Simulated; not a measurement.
# TaCl (singlet): PBE, r2SCAN, PBE0, B3LYP, wB97X-V, wB97M-V, B2PLYP, RPA-PBE over vertical spin and charge gaps, def2-SVP

How well do these functionals follow the top wave-function level for TaCl (singlet) over vertical spin and charge gaps?

Method: def2-SVP, all electrons in the functionals, frozen cores in the correlation of double hybrids and RPA; program: unnamed code, Gaussian basis.

Plan: PBE, r2SCAN, PBE0, B3LYP, wB97X-V, wB97M-V, B2PLYP, RPA-PBE, at charge 0, singlet; charge 0, triplet; charge 1, doublet (not every functional at every point).

16 further runs of the same task are left out: 8 for a known fault of the program, 3 that didn't finish, 5 set aside as unsound or not needed. Runs told in other sessions of the task aren't counted.

**1. The system**

The geometry is a PBE0/def2-TZVP stationary point (not a proven minimum). No spin-orbit coupling is included. Elements past krypton take def2 core potentials.

2 atoms, charge 0, spin multiplicity 1.

Atoms are counted from 1 here; the program's logs count them from 0.

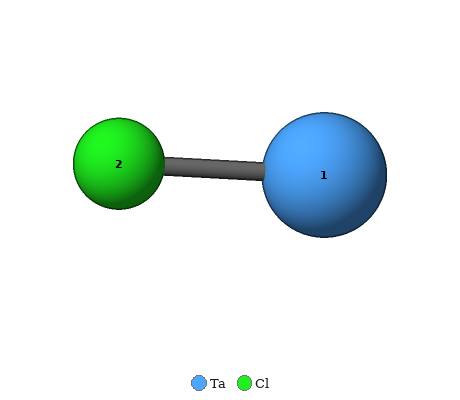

The structure; tantalum blue, chlorine green; atoms are numbered from 1 in the order of the file.

No dispersion term is added; wB97X-V, wB97M-V hold VV10 nonlocal correlation. B3LYP takes the VWN-RPA correlation.

The geometry shown and the zero of energy belong to the point charge 0, singlet. The yardstick, RCCSD(T), and other wave-function levels (R restricted, U unrestricted, valence and pair active spaces) come from earlier runs.

**2. PBE, charge 0, singlet**

in.yaml

```yaml
crystal:
  periodic: [false, false, false]
  atoms:
    - {symbol: Ta, position_ang: [0.000000, 0.000000, 0.000000]}
    - {symbol: Cl, position_ang: [0.000000, 0.000000, 2.208400]}
basis:
  gaussian: {orbitals: def2-SVP}
magnetization: {spin_polarized: true, initial_magnetization: 0}
hamiltonian: {xc: {name: PBE}}
output: {orbitals: {seedname: orbitals}}
```

Run with:

```
> dft run in.yaml --threads 1 --pin off --events-out ev --progress --plain --max-ram 2393MiB
```

The log of the run:

```text
Functional definition: PBE
  name "PBE"
  cite "Perdew, Burke & Ernzerhof, Phys. Rev. Lett. 77, 3865 (1996) doi:10.1103/PhysRevLett.77.3865"
  parent pbe
  parameter kappa = 0.804
  parameter beta = 0.06672455060314922
  exchange = pbe_x(kappa = kappa, mu = beta*pi^2/3)
  correlation = pbe_c(beta = beta)
499 factors; their error is unknown
mean field evaluation 1: about -14061.3914 eV, gradient 1.2e1 eV
mean field evaluation 2: about -14056.2402 eV, gradient 2.6e1 eV
mean field evaluation 4: about -14060.8312 eV, gradient 8.9e0 eV
mean field evaluation 8: about -14062.3031 eV, gradient 1.9e0 eV
mean field evaluation 16: about -14062.2686 eV, gradient 2.6e-2 eV
mean field evaluation 32: about -14062.9683 eV, gradient 4.1e-4 eV
mean field evaluation 64: about -14062.4956 eV, gradient 6.7e-4 eV
mean field evaluation 96: about -14062.7241 eV, gradient 1.3e-3 eV
mean field evaluation 128: about -14062.8686 eV, gradient 4.4e-2 eV
mean field evaluation 160: about -14062.8418 eV, gradient 4.4e-5 eV
mean field evaluation 192: about -14062.8960 eV, gradient 5.2e-1 eV
mean field evaluation 224: about -14062.7374 eV, gradient 2.5e-1 eV
mean field -14062.96830123 eV, -516.8045528480 hartree, gradient 5.0e-6 eV, S^2 1.242942; 9 other end points of the search recorded, 0 dependent functions left out
reference -14062.96833365 eV, -516.8045540395 hartree; 15, 15 occupied and 35, 35 virtual orbitals, 499 factors
Total energy: -14062.96833365 eV, -516.8045540395 hartree
```

Wall time 42 s (1 thread of Arm Neoverse V1, shared host).

From the report: ⟨S²⟩ of the determinant 1.243 (pure singlet: 0.00). The determinant of PBE (⟨S²⟩ 1.24) is far from a pure spin state, so its energy mixes those of several spin states; that is harmless only where they are near-degenerate.

**3. PBE, charge 0, triplet**

in.yaml: that of step 2 with these lines changed.

```diff
@@ -7,3 +7,3 @@
   gaussian: {orbitals: def2-SVP}
-magnetization: {spin_polarized: true, initial_magnetization: 0}
+magnetization: {spin_polarized: true, initial_magnetization: 2}
 hamiltonian: {xc: {name: PBE}}
```

Same command.

The log of the run, shortened:

```text
Functional definition: PBE
  name "PBE"
  cite "Perdew, Burke & Ernzerhof, Phys. Rev. Lett. 77, 3865 (1996) doi:10.1103/PhysRevLett.77.3865"
  parent pbe
[...]
499 factors; their error is unknown
[...]
mean field -14063.19951557 eV, -516.8130498181 hartree, gradient 1.5e-6 eV, S^2 2.425461; 16 other end points of the search recorded, 0 dependent functions left out
reference -14063.19954775 eV, -516.8130510008 hartree; 16, 14 occupied and 34, 36 virtual orbitals, 499 factors
Total energy: -14063.19954775 eV, -516.8130510008 hartree
```

Run time: 33 s. Hardware: 1 thread of Arm Neoverse V1, shared host.

From the report: ⟨S²⟩ of the determinant 2.425 (pure triplet: 2.00).

From charge 0, singlet: -5.3 kcal/mol.

**4. PBE, charge 1, doublet**

in.yaml: that of step 3 with these lines changed.

```diff
@@ -7,3 +7,4 @@
   gaussian: {orbitals: def2-SVP}
-magnetization: {spin_polarized: true, initial_magnetization: 2}
+total_charge: 1
+magnetization: {spin_polarized: true, initial_magnetization: 1}
 hamiltonian: {xc: {name: PBE}}
```

The command is unchanged.

The log of the run, shortened:

```text
Functional definition: PBE
  name "PBE"
  cite "Perdew, Burke & Ernzerhof, Phys. Rev. Lett. 77, 3865 (1996) doi:10.1103/PhysRevLett.77.3865"
  parent pbe
[...]
499 factors; their error is unknown
[...]
mean field -14055.93086687 eV, -516.5459319054 hartree, gradient 4.2e-6 eV, S^2 1.567271; 19 other end points of the search recorded, 0 dependent functions left out
reference -14055.93090257 eV, -516.5459332174 hartree; 15, 14 occupied and 35, 36 virtual orbitals, 499 factors
Total energy: -14055.93090257 eV, -516.5459332174 hartree
```

Wall time 26 s (1 thread of Arm Neoverse V1, shared host).

From the report: ⟨S²⟩ of the determinant 1.567 (pure doublet: 0.75). The determinant of PBE (⟨S²⟩ 1.57) is far from a pure spin state, so its energy mixes those of several spin states; that is harmless only where they are near-degenerate.

From charge 0, singlet: +162.3 kcal/mol.

**5. r2SCAN, charge 0, singlet**

in.yaml

```yaml
crystal:
  periodic: [false, false, false]
  atoms:
    - {symbol: Ta, position_ang: [0.000000, 0.000000, 0.000000]}
    - {symbol: Cl, position_ang: [0.000000, 0.000000, 2.208400]}
basis:
  gaussian: {orbitals: def2-SVP}
magnetization: {spin_polarized: true, initial_magnetization: 0}
hamiltonian: {xc: {name: r2SCAN}}
```

The command is unchanged.

The log of the run, shortened:

```text
Functional definition: r2SCAN
  name "r2SCAN"
  cite "Furness, Kaplan, Ning, Perdew & Sun, J. Phys. Chem. Lett. 11, 8208 (2020) doi:10.1021/acs.jpclett.0c02405"
  cite "Furness, Kaplan, Ning, Perdew & Sun, J. Phys. Chem. Lett. 11, 9248 (2020) doi:10.1021/acs.jpclett.0c03077"
  parent r2scan
[...]
499 factors; their error is unknown
[...]
mean field -14067.38657577 eV, -516.9669214426 hartree, gradient 5.9e-6 eV, S^2 1.475337; 33 other end points of the search recorded, 0 dependent functions left out
reference -14067.38659406 eV, -516.9669221146 hartree; 15, 15 occupied and 35, 35 virtual orbitals, 499 factors
Total energy: -14067.38659406 eV, -516.9669221146 hartree
```

Run time: 2.6 min. Hardware: 1 thread of Arm Neoverse V1, shared host.

From the report: ⟨S²⟩ of the determinant 1.475 (pure singlet: 0.00). The determinant of r2SCAN (⟨S²⟩ 1.48) is far from a pure spin state, so its energy mixes those of several spin states; that is harmless only where they are near-degenerate.

**6. r2SCAN, charge 0, triplet**

in.yaml: that of step 5 with these lines changed.

```diff
@@ -7,3 +7,3 @@
   gaussian: {orbitals: def2-SVP}
-magnetization: {spin_polarized: true, initial_magnetization: 0}
+magnetization: {spin_polarized: true, initial_magnetization: 2}
 hamiltonian: {xc: {name: r2SCAN}}
```

The command is unchanged.

The log of the run, shortened:

```text
Functional definition: r2SCAN
  name "r2SCAN"
  cite "Furness, Kaplan, Ning, Perdew & Sun, J. Phys. Chem. Lett. 11, 8208 (2020) doi:10.1021/acs.jpclett.0c02405"
  cite "Furness, Kaplan, Ning, Perdew & Sun, J. Phys. Chem. Lett. 11, 9248 (2020) doi:10.1021/acs.jpclett.0c03077"
  parent r2scan
[...]
499 factors; their error is unknown
[...]
mean field -14067.64693683 eV, -516.9764895349 hartree, gradient 8.2e-6 eV, S^2 2.631483; 23 other end points of the search recorded, 0 dependent functions left out
reference -14067.64695512 eV, -516.9764902069 hartree; 16, 14 occupied and 34, 36 virtual orbitals, 499 factors
Total energy: -14067.64695512 eV, -516.9764902069 hartree
```

Run time: 95 s. Hardware: 1 thread of Arm Neoverse V1, shared host.

From the report: ⟨S²⟩ of the determinant 2.631 (pure triplet: 2.00). The determinant of r2SCAN (⟨S²⟩ 2.63) is far from a pure spin state, so its energy mixes those of several spin states; that is harmless only where they are near-degenerate.

From charge 0, singlet: -6.0 kcal/mol.

**7. r2SCAN, charge 1, doublet**

in.yaml: that of step 6 with these lines changed.

```diff
@@ -7,3 +7,5 @@
   gaussian: {orbitals: def2-SVP}
-magnetization: {spin_polarized: true, initial_magnetization: 2}
+total_charge: 1
+magnetization: {spin_polarized: true, initial_magnetization: 1}
 hamiltonian: {xc: {name: r2SCAN}}
+output: {forces: true}
```

The command is unchanged.

The log of the run, shortened:

```text
Functional definition: r2SCAN
  name "r2SCAN"
  cite "Furness, Kaplan, Ning, Perdew & Sun, J. Phys. Chem. Lett. 11, 8208 (2020) doi:10.1021/acs.jpclett.0c02405"
  cite "Furness, Kaplan, Ning, Perdew & Sun, J. Phys. Chem. Lett. 11, 9248 (2020) doi:10.1021/acs.jpclett.0c03077"
  parent r2scan
[...]
499 factors; their error is unknown
[...]
mean field -14060.34882015 eV, -516.7082886940 hartree, gradient 2.1e-6 eV, S^2 1.658519; 27 other end points of the search recorded, 0 dependent functions left out
[...]
reference -14060.34883972 eV, -516.7082894129 hartree; 15, 14 occupied and 35, 36 virtual orbitals, 499 factors
Total energy: -14060.34883972 eV, -516.7082894129 hartree
Atom 0 at     0.000000     0.000000     0.000000 Å, force    -0.000000    -0.000000     0.590533 eV/Å
Atom 1 at     0.000000     0.000000     2.208400 Å, force     0.000000    -0.000000    -0.590533 eV/Å
Dipole moment:     0.010324    -0.000000    -0.665841 e Å
```

Wall time 89 s (1 thread of Arm Neoverse V1, shared host).

From the report: ⟨S²⟩ of the determinant 1.659 (pure doublet: 0.75). The determinant of r2SCAN (⟨S²⟩ 1.66) is far from a pure spin state, so its energy mixes those of several spin states; that is harmless only where they are near-degenerate.

From charge 0, singlet: +162.3 kcal/mol.

**8. PBE0, charge 0, singlet**

in.yaml

```yaml
crystal:
  periodic: [false, false, false]
  atoms:
    - {symbol: Ta, position_ang: [0.000000, 0.000000, 0.000000]}
    - {symbol: Cl, position_ang: [0.000000, 0.000000, 2.208400]}
basis:
  gaussian: {orbitals: def2-SVP}
magnetization: {spin_polarized: true, initial_magnetization: 0}
hamiltonian: {xc: {name: PBE0}}
output: {orbitals: {seedname: orbitals}}
```

Launched as before.

The log of the run, shortened:

```text
Functional definition: PBE0
  name "PBE0"
  cite "Adamo & Barone, J. Chem. Phys. 110, 6158 (1999) doi:10.1063/1.478522"
  cite "Perdew, Burke & Ernzerhof, Phys. Rev. Lett. 77, 3865 (1996) doi:10.1103/PhysRevLett.77.3865"
  parent pbe
[...]
475 factors; integrals over basis functions are off by at most 1.2e-3 eV
[...]
mean field -14062.86379505 eV, -516.8007123167 hartree, gradient 3.4e-6 eV, S^2 1.298049; 12 other end points of the search recorded, 0 dependent functions left out
reference -14062.86381938 eV, -516.8007132107 hartree; 15, 15 occupied and 35, 35 virtual orbitals, 475 factors
Total energy: -14062.86381938 eV, -516.8007132107 hartree
```

It took 24 s on 1 thread of Arm Neoverse V1, shared host.

From the report: ⟨S²⟩ of the determinant 1.298 (pure singlet: 0.00). The determinant of PBE0 (⟨S²⟩ 1.30) is far from a pure spin state, so its energy mixes those of several spin states; that is harmless only where they are near-degenerate.

**9. PBE0, charge 0, triplet**

in.yaml: that of step 8 with these lines changed.

```diff
@@ -7,3 +7,3 @@
   gaussian: {orbitals: def2-SVP}
-magnetization: {spin_polarized: true, initial_magnetization: 0}
+magnetization: {spin_polarized: true, initial_magnetization: 2}
 hamiltonian: {xc: {name: PBE0}}
```

Same command.

The log of the run, shortened:

```text
Functional definition: PBE0
  name "PBE0"
  cite "Adamo & Barone, J. Chem. Phys. 110, 6158 (1999) doi:10.1063/1.478522"
  cite "Perdew, Burke & Ernzerhof, Phys. Rev. Lett. 77, 3865 (1996) doi:10.1103/PhysRevLett.77.3865"
  parent pbe
[...]
475 factors; integrals over basis functions are off by at most 1.2e-3 eV
[...]
mean field -14063.10800545 eV, -516.8096868832 hartree, gradient 8.6e-6 eV, S^2 2.071725; 10 other end points of the search recorded, 0 dependent functions left out
reference -14063.10802907 eV, -516.8096877512 hartree; 16, 14 occupied and 34, 36 virtual orbitals, 475 factors
Total energy: -14063.10802907 eV, -516.8096877512 hartree
```

It took 17 s on 1 thread of Arm Neoverse V1, shared host.

From the report: ⟨S²⟩ of the determinant 2.072 (pure triplet: 2.00).

From charge 0, singlet: -5.6 kcal/mol.

**10. PBE0, charge 1, doublet**

in.yaml

```yaml
crystal:
  periodic: [false, false, false]
  atoms:
    - {symbol: Ta, position_ang: [0.000000, 0.000000, 0.000000]}
    - {symbol: Cl, position_ang: [0.000000, 0.000000, 2.208400]}
basis:
  gaussian: {orbitals: def2-SVP}
total_charge: 1
magnetization: {spin_polarized: true, initial_magnetization: 1}
hamiltonian: {xc: {name: PBE0}}
output: {forces: true, orbitals: {seedname: orbitals}}
```

Launched as before.

The log of the run, shortened:

```text
Functional definition: PBE0
  name "PBE0"
  cite "Adamo & Barone, J. Chem. Phys. 110, 6158 (1999) doi:10.1063/1.478522"
  cite "Perdew, Burke & Ernzerhof, Phys. Rev. Lett. 77, 3865 (1996) doi:10.1103/PhysRevLett.77.3865"
  parent pbe
[...]
475 factors; integrals over basis functions are off by at most 1.2e-3 eV
[...]
mean field -14055.79830473 eV, -516.5410603364 hartree, gradient 1.2e-5 eV, S^2 1.618733; 8 other end points of the search recorded, 0 dependent functions left out
[...]
reference -14055.79833187 eV, -516.5410613337 hartree; 15, 14 occupied and 35, 36 virtual orbitals, 475 factors
Total energy: -14055.79833187 eV, -516.5410613337 hartree
Atom 0 at     0.000000     0.000000     0.000000 Å, force    -0.000000     0.000000     0.801363 eV/Å
Atom 1 at     0.000000     0.000000     2.208400 Å, force     0.000000    -0.000000    -0.801363 eV/Å
Dipole moment:    -0.014066    -0.000000    -0.693505 e Å
```

It took 11 s on 1 thread of Arm Neoverse V1, shared host.

From the report: ⟨S²⟩ of the determinant 1.619 (pure doublet: 0.75). The determinant of PBE0 (⟨S²⟩ 1.62) is far from a pure spin state, so its energy mixes those of several spin states; that is harmless only where they are near-degenerate.

From charge 0, singlet: +162.9 kcal/mol.

**11. B3LYP, charge 0, singlet**

in.yaml

```yaml
crystal:
  periodic: [false, false, false]
  atoms:
    - {symbol: Ta, position_ang: [0.000000, 0.000000, 0.000000]}
    - {symbol: Cl, position_ang: [0.000000, 0.000000, 2.208400]}
basis:
  gaussian: {orbitals: def2-SVP}
magnetization: {spin_polarized: true, initial_magnetization: 0}
hamiltonian: {xc: {name: B3LYP}}
```

Same command.

The log of the run, shortened:

```text
Functional definition: B3LYP
  name "B3LYP"
  cite "Stephens, Devlin, Chabalowski & Frisch, J. Phys. Chem. 98, 11623 (1994) doi:10.1021/j100096a001"
  cite "Becke, Phys. Rev. A 38, 3098 (1988) doi:10.1103/PhysRevA.38.3098"
  cite "Lee, Yang & Parr, Phys. Rev. B 37, 785 (1988) doi:10.1103/PhysRevB.37.785"
  cite "Vosko, Wilk & Nusair, Can. J. Phys. 58, 1200 (1980) doi:10.1139/p80-159"
[...]
475 factors; integrals over basis functions are off by at most 1.2e-3 eV
[...]
mean field -14068.38552316 eV, -517.0036320821 hartree, gradient 7.4e-6 eV, S^2 1.152917; 13 other end points of the search recorded, 0 dependent functions left out
reference -14068.38570175 eV, -517.0036386449 hartree; 15, 15 occupied and 35, 35 virtual orbitals, 475 factors
Total energy: -14068.38570175 eV, -517.0036386449 hartree
```

Wall time 26 s (1 thread of Arm Neoverse V1, shared host).

From the report: ⟨S²⟩ of the determinant 1.153 (pure singlet: 0.00). The determinant of B3LYP (⟨S²⟩ 1.15) is far from a pure spin state, so its energy mixes those of several spin states; that is harmless only where they are near-degenerate.

**12. B3LYP, charge 0, triplet**

in.yaml: that of step 11 with these lines changed.

```diff
@@ -7,3 +7,3 @@
   gaussian: {orbitals: def2-SVP}
-magnetization: {spin_polarized: true, initial_magnetization: 0}
+magnetization: {spin_polarized: true, initial_magnetization: 2}
 hamiltonian: {xc: {name: B3LYP}}
```

The command is unchanged.

The log of the run, shortened:

```text
Functional definition: B3LYP
  name "B3LYP"
  cite "Stephens, Devlin, Chabalowski & Frisch, J. Phys. Chem. 98, 11623 (1994) doi:10.1021/j100096a001"
  cite "Becke, Phys. Rev. A 38, 3098 (1988) doi:10.1103/PhysRevA.38.3098"
  cite "Lee, Yang & Parr, Phys. Rev. B 37, 785 (1988) doi:10.1103/PhysRevB.37.785"
  cite "Vosko, Wilk & Nusair, Can. J. Phys. 58, 1200 (1980) doi:10.1139/p80-159"
[...]
475 factors; integrals over basis functions are off by at most 1.2e-3 eV
[...]
mean field -14068.64157755 eV, -517.0130419071 hartree, gradient 9.7e-6 eV, S^2 2.035996; 7 other end points of the search recorded, 0 dependent functions left out
reference -14068.64175546 eV, -517.0130484454 hartree; 16, 14 occupied and 34, 36 virtual orbitals, 475 factors
Total energy: -14068.64175546 eV, -517.0130484454 hartree
```

It took 11 s on 1 thread of Arm Neoverse V1, shared host.

From the report: ⟨S²⟩ of the determinant 2.036 (pure triplet: 2.00).

From charge 0, singlet: -5.9 kcal/mol.

**13. B3LYP, charge 1, doublet**

in.yaml: that of step 12 with these lines changed.

```diff
@@ -7,3 +7,4 @@
   gaussian: {orbitals: def2-SVP}
-magnetization: {spin_polarized: true, initial_magnetization: 2}
+total_charge: 1
+magnetization: {spin_polarized: true, initial_magnetization: 1}
 hamiltonian: {xc: {name: B3LYP}}
```

The command is unchanged.

The log of the run, shortened:

```text
Functional definition: B3LYP
  name "B3LYP"
  cite "Stephens, Devlin, Chabalowski & Frisch, J. Phys. Chem. 98, 11623 (1994) doi:10.1021/j100096a001"
  cite "Becke, Phys. Rev. A 38, 3098 (1988) doi:10.1103/PhysRevA.38.3098"
  cite "Lee, Yang & Parr, Phys. Rev. B 37, 785 (1988) doi:10.1103/PhysRevB.37.785"
  cite "Vosko, Wilk & Nusair, Can. J. Phys. 58, 1200 (1980) doi:10.1139/p80-159"
[...]
475 factors; integrals over basis functions are off by at most 1.2e-3 eV
[...]
mean field -14061.21754393 eV, -516.7402137040 hartree, gradient 4.1e-6 eV, S^2 1.532622; 10 other end points of the search recorded, 0 dependent functions left out
reference -14061.21772931 eV, -516.7402205164 hartree; 15, 14 occupied and 35, 36 virtual orbitals, 475 factors
Total energy: -14061.21772931 eV, -516.7402205164 hartree
```

Run time: 16 s. Hardware: 1 thread of Arm Neoverse V1, shared host.

From the report: ⟨S²⟩ of the determinant 1.533 (pure doublet: 0.75). The determinant of B3LYP (⟨S²⟩ 1.53) is far from a pure spin state, so its energy mixes those of several spin states; that is harmless only where they are near-degenerate.

From charge 0, singlet: +165.3 kcal/mol.

**14. wB97X-V, charge 0, singlet**

in.yaml

```yaml
crystal:
  periodic: [false, false, false]
  atoms:
    - {symbol: Ta, position_ang: [0.000000, 0.000000, 0.000000]}
    - {symbol: Cl, position_ang: [0.000000, 0.000000, 2.208400]}
basis:
  gaussian: {orbitals: def2-SVP}
magnetization: {spin_polarized: true, initial_magnetization: 0}
hamiltonian: {xc: {name: wB97X-V}}
```

Same command.

The log of the run, shortened:

```text
Functional definition: wB97X-V
  name "wB97X-V"
  cite "Mardirossian & Head-Gordon, Phys. Chem. Chem. Phys. 16, 9904 (2014) doi:10.1039/C3CP54374A"
  cite "Becke, J. Chem. Phys. 107, 8554 (1997) doi:10.1063/1.475007"
  cite "Vydrov & Van Voorhis, J. Chem. Phys. 133, 244103 (2010) doi:10.1063/1.3521275"
[...]
      + integral(e_c_pw_opposite_spin*poly(b97_u_opposite, cos0, cos1)) + vv10(b, c)
475 factors; integrals over basis functions are off by at most 1.2e-3 eV
111 factors; integrals over basis functions are off by at most 1.7e-4 eV
[...]
mean field -14064.33072901 eV, -516.8546211455 hartree, gradient 9.9e-6 eV, S^2 1.094217; 9 other end points of the search recorded, 0 dependent functions left out
reference -14064.33072767 eV, -516.8546210960 hartree; 15, 15 occupied and 35, 35 virtual orbitals, 475 factors
Total energy: -14064.33072767 eV, -516.8546210960 hartree
```

Run time: 85 s. Hardware: 1 thread of Arm Neoverse V1, shared host.

From the report: ⟨S²⟩ of the determinant 1.094 (pure singlet: 0.00). The determinant of wB97X-V (⟨S²⟩ 1.09) is far from a pure spin state, so its energy mixes those of several spin states; that is harmless only where they are near-degenerate.

**15. wB97X-V, charge 0, triplet**

in.yaml: that of step 14 with these lines changed.

```diff
@@ -7,3 +7,3 @@
   gaussian: {orbitals: def2-SVP}
-magnetization: {spin_polarized: true, initial_magnetization: 0}
+magnetization: {spin_polarized: true, initial_magnetization: 2}
 hamiltonian: {xc: {name: wB97X-V}}
```

Same command.

The log of the run, shortened:

```text
Functional definition: wB97X-V
  name "wB97X-V"
  cite "Mardirossian & Head-Gordon, Phys. Chem. Chem. Phys. 16, 9904 (2014) doi:10.1039/C3CP54374A"
  cite "Becke, J. Chem. Phys. 107, 8554 (1997) doi:10.1063/1.475007"
  cite "Vydrov & Van Voorhis, J. Chem. Phys. 133, 244103 (2010) doi:10.1063/1.3521275"
[...]
      + integral(e_c_pw_opposite_spin*poly(b97_u_opposite, cos0, cos1)) + vv10(b, c)
475 factors; integrals over basis functions are off by at most 1.2e-3 eV
111 factors; integrals over basis functions are off by at most 1.7e-4 eV
[...]
mean field -14064.62501039 eV, -516.8654357865 hartree, gradient 6.1e-6 eV, S^2 2.033622; 6 other end points of the search recorded, 0 dependent functions left out
reference -14064.62500897 eV, -516.8654357344 hartree; 16, 14 occupied and 34, 36 virtual orbitals, 475 factors
Total energy: -14064.62500897 eV, -516.8654357344 hartree
```

It took 46 s on 1 thread of Arm Neoverse V1, shared host.

From the report: ⟨S²⟩ of the determinant 2.034 (pure triplet: 2.00).

From charge 0, singlet: -6.8 kcal/mol.

[end of part 1 of 2]
